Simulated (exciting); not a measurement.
# Core excitons at the S K edge of LaSF, part 3 of 3

How far do the exchange and direct terms reshape the S K edge of LaSF?

exciting sodium; X-ray absorption, core-level Bethe-Salpeter equation, exchange and statically screened direct term, Tamm-Dancoff, all-electron LAPW+lo LDA.

So far. Step 5 (Independent particles): Maxima (height): 5.3 eV (0.67), 8.4 eV (0.43), 10.8 eV (0.51), 14.2 eV (0.46) and 18.4 eV (0.36); 1 lower ones aren't listed. Against the singlet run the r.m.s. difference is 58 %. Moving the earlier curve by +1.8 eV leaves 31 %. The highest maximum lies at 5.3 eV (0.67), against 3.1 eV (1.00). Step 6 (Exchange alone): Maxima (height): 5.3 eV (0.67), 8.4 eV (0.43), 10.8 eV (0.51), 14.2 eV (0.46) and 18.4 eV (0.36); 1 lower ones aren't listed.

## 7. A changed run

In this try the input is made faulty on purpose, to show what that does.

File input.xml:

```
<input>
  <title>LaSF</title>
  <structure speciespath="." autormt="false" epslat="1.0e-5">
    <crystal>
      <basevect>7.6416745014 0.0000000000 0.0000000000</basevect>
      <basevect>0.0000000000 7.6416745014 0.0000000000</basevect>
      <basevect>0.0000000000 0.0000000000 13.2358307471</basevect>
    </crystal>
    <species speciesfile="La.xml" rmt="2.464">
      <atom coord="0.0000000000 0.5000000000 0.7699500000"/>
      <atom coord="0.5000000000 0.0000000000 0.2300500000"/>
    </species>
    <species speciesfile="S.xml" rmt="2.300">
      <atom coord="0.0000000000 0.5000000000 0.3496000000"/>
      <atom coord="0.5000000000 0.0000000000 0.6504000000"/>
    </species>
    <species speciesfile="F.xml" rmt="2.275">
      <atom coord="0.5000000000 0.5000000000 0.0000000000"/>
      <atom coord="0.0000000000 0.0000000000 0.0000000000"/>
    </species>
  </structure>
  <groundstate do="skip" xctype="LDA_PW" ngridk="4 4 2" rgkmax="7" gmaxvr="14" nempty="8" swidth="0.001" maxscl="100" epsengy="1e-5"/>
  <xs xstype="BSE" ngridk="2 2 1" ngridq="2 2 1" vkloff="0 0 0" rgkmax="7" nempty="67" gqmax="3" lmaxapwwf="5" lmaxemat="2" broad="0.01654" tevout="true">
    <energywindow intv="87.385 89.002" points="439"/>
    <screening screentype="full" nempty="95"/>
    <BSE xas="true" xasspecies="2" xasatom="1" xasedge="K" bsetype="singlet" nstlxas="1 63"/>
    <qpointset>
      <qpoint>0 0 0</qpoint>
    </qpointset>
    <plan>
      <doonly task="xsgeneigvec"/>
      <doonly task="writepmatxs"/>
      <doonly task="scrgeneigvec"/>
      <doonly task="scrwritepmat"/>
      <doonly task="screen"/>
      <doonly task="scrcoulint"/>
      <doonly task="exccoulint"/>
    </plan>
  </xs>
</input>
```

File input.xml for the last start (plan only):

```
  <plan>
    <doonly task="bse"/>
  </plan>
```

Launch:

```sh
$ OMP_NUM_THREADS=1 mpirun -n 4 exciting
$ OMP_NUM_THREADS=4 exciting
```

Numbers of over 12 decimals in the logs are rounded to 6 here.

What it wrote:

```text
| EXCITING SODIUM started for task xsgeneigvec ( 301)                          =
One-shot GS runs for BSE calculations
One-shot GS runs for k+qmt/2 grids
Info(xsgeneigvec): Generating eigenvectors for Q-point      1
Info(xsgeneigvec): Generation of eigenvectors finished
| EXCITING SODIUM started for task writepmatxs ( 320)                          =
Info(writepmatxs): Momentum matrix elements finished
| EXCITING SODIUM started for task scrgeneigvec ( 401)                         =
One-shot GS runs for BSE calculations
One-shot GS runs for k+qmt/2 grids
[...]
Info(setup_bse_block): Setting up RR part of hamiltonian
Info(setup_bse_block): Singlet spin state
Info(bse): Diagonalizing RR Hamiltonian (TDA)
Info(bse): Invoking Lapack routine ZHEEVR
       504 eigen solutions found in the interval:
         i1=       1 i2=     504
Info(bse): Writing excition energies and oscillator strengths to text file.
Info(makespectrum_dist): Making spectrum using formula for coupling with time reversed AR basis.
Info(makespectrum_dist): Using formalism for vanishing momentum transfer.
Info(writederived): Writing quantities derived from the macroscopic dielectric function.
Info(bselauncher): Spectrum finished for iqmt=  1
Info(bselauncher): All done for BSE type singlet
```

Elapsed: 2.7 min, on 4 MPI ranks of Arm Neoverse V1, shared host.

Wall time by task: xsgeneigvec 6.3 s, writepmatxs 5.4 s, scrgeneigvec 3.5 s, scrwritepmat 5.2 s, screen 17 s, scrcoulint 17 s, exccoulint 1.7 min, bse 1.3 s.

The input has a fault: a coarse mesh through the zone centre samples only symmetric points. In all it changes the k mesh from 3×3×2 to 2×2×1 and mesh offset from shifted to 0 0 0. The spectrum differs from the singlet run by 39 % r.m.s. The highest maximum lies at 9.6 eV (1.00), against 3.1 eV (1.00). The first bright state moves from -0.29 to 1.07 eV. The lowest bare transition of this run lies at 0.00 eV, against 0.38. A coarse mesh samples few band energies, and it inflates the long-range part of the attraction. Symmetric points repeat the same band energies.

| E (eV) | first run | this run |
| --- | --- | --- |
| -2.0 | 0.03 | 0.03 |
| -1.0 | 0.05 | 0.04 |
| 0.0 | 0.13 | 0.10 |
| 1.0 | 0.47 | 0.45 |
| 2.0 | 0.56 | 0.44 |
| 3.0 | 0.98 | 0.80 |
| 4.0 | 0.83 | 0.62 |
| 5.0 | 0.47 | 0.52 |
| 6.0 | 0.28 | 0.20 |
| 7.0 | 0.39 | 0.30 |
| 8.0 | 0.46 | 0.40 |
| 9.0 | 0.43 | 0.53 |
| 10.0 | 0.41 | 0.81 |
| 11.0 | 0.28 | 0.48 |
| 12.0 | 0.23 | 0.27 |
| 13.0 | 0.35 | 0.20 |
| 14.0 | 0.24 | 0.21 |
| 15.0 | 0.20 | 0.09 |
| 16.0 | 0.25 | 0.10 |
| 17.0 | 0.24 | 0.05 |
| 18.0 | 0.22 | 0.08 |
| 19.0 | 0.22 | 0.18 |
| 20.0 | 0.16 | 0.23 |
| 21.0 | 0.19 | 0.15 |
| 22.0 | 0.18 | 0.37 |

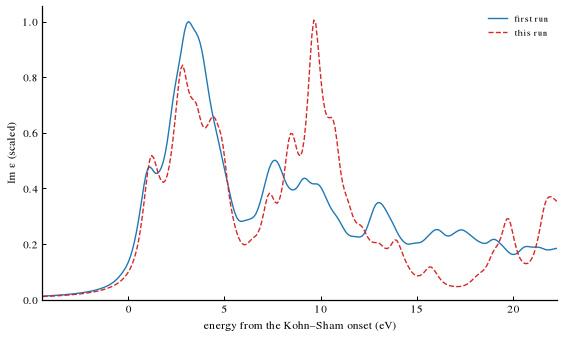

This run beside the first singlet run.

## 8. The levels of theory side by side

| level | curve passes 0.15 (eV) | highest maximum (eV) | its height |
| --- | --- | --- | --- |
| IP | 1.8 | 5.3 | 0.67 |
| RPA | 1.8 | 5.3 | 0.67 |
| singlet | 0.1 | 3.1 | 1.00 |

| E (eV) | IP | RPA | singlet |
| --- | --- | --- | --- |
| -2.0 | 0.01 | 0.01 | 0.03 |
| -1.0 | 0.02 | 0.02 | 0.05 |
| 0.0 | 0.03 | 0.03 | 0.13 |
| 1.0 | 0.06 | 0.06 | 0.47 |
| 2.0 | 0.19 | 0.19 | 0.56 |
| 3.0 | 0.25 | 0.25 | 0.98 |
| 4.0 | 0.44 | 0.44 | 0.83 |
| 5.0 | 0.66 | 0.66 | 0.47 |
| 6.0 | 0.57 | 0.57 | 0.28 |
| 7.0 | 0.29 | 0.29 | 0.39 |
| 8.0 | 0.38 | 0.38 | 0.46 |
| 9.0 | 0.40 | 0.40 | 0.43 |
| 10.0 | 0.42 | 0.42 | 0.41 |
| 11.0 | 0.50 | 0.50 | 0.28 |
| 12.0 | 0.34 | 0.34 | 0.23 |
| 13.0 | 0.26 | 0.26 | 0.35 |
| 14.0 | 0.45 | 0.45 | 0.24 |
| 15.0 | 0.31 | 0.31 | 0.20 |
| 16.0 | 0.25 | 0.25 | 0.25 |
| 17.0 | 0.31 | 0.31 | 0.24 |
| 18.0 | 0.34 | 0.34 | 0.22 |
| 19.0 | 0.31 | 0.31 | 0.22 |
| 20.0 | 0.28 | 0.28 | 0.16 |
| 21.0 | 0.24 | 0.24 | 0.19 |
| 22.0 | 0.26 | 0.27 | 0.18 |

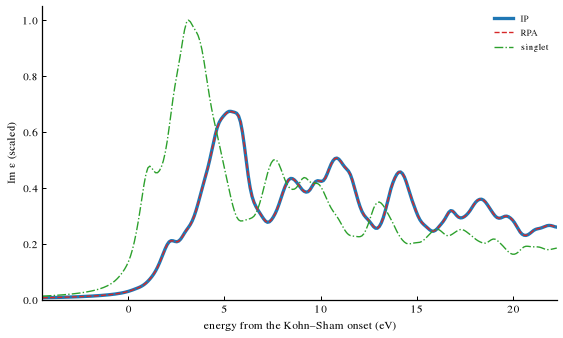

The spectrum at each level.

## 9. What came out

| Property | Result |
| --- | --- |
| absorber and edge | S K, atom 3 |
| surroundings | 1 La at 2.94 Å, 4 La at 2.98 Å, 4 F at 3.18 Å and 4 S at 3.55 Å (13-fold, site symmetry 4mm) |
| first bright state | -0.29 eV from the Kohn–Sham onset, on this mesh |
| highest maximum | 3.1 eV |
| cost of the BSE run | 13 min on 4 MPI ranks of Arm Neoverse V1, shared host; the last task ran on as many threads |

Is a core exciton bound? Undecided on this mesh: the first bright state (over 5 % of the brightest) lies at -0.29 eV from the Kohn–Sham onset and at -0.68 eV from the lowest bare transition of its own mesh. Exchange alone changes the independent-particle spectrum by 0.1 % r.m.s. With 18 k points the binding energies are rough, and fine structure above the first lines is partly noise of the mesh. The kernel cutoff is low for a compact core orbital, so the effect of exchange is a lower bound. The zero comes from the unshifted 4×4×2 ground-state mesh; it is exact only where the band minimum lies on that mesh. The Kohn–Sham onset, 2390 eV, is no photon energy (tabulated edge of the element: 2472 eV): the scale needs a rigid shift. Bands and screening come from semilocal DFT, whose small gap overscreens. Vibrations and energy-dependent lifetimes are left out. The structure is a published determination, not relaxed.

[Banner, clock and machine lines of the logs are left out without a mark of their own.]

[Logs are printed without paths, hosts, clocks, repeated set-up lines and the standing remarks that a program may print on its own settings, such as how far it seeks lower states.]

[Hosts, paths, dates, database ids (printed as entryN), source tags and the programs' standing remarks are cut or masked in the printed files.]
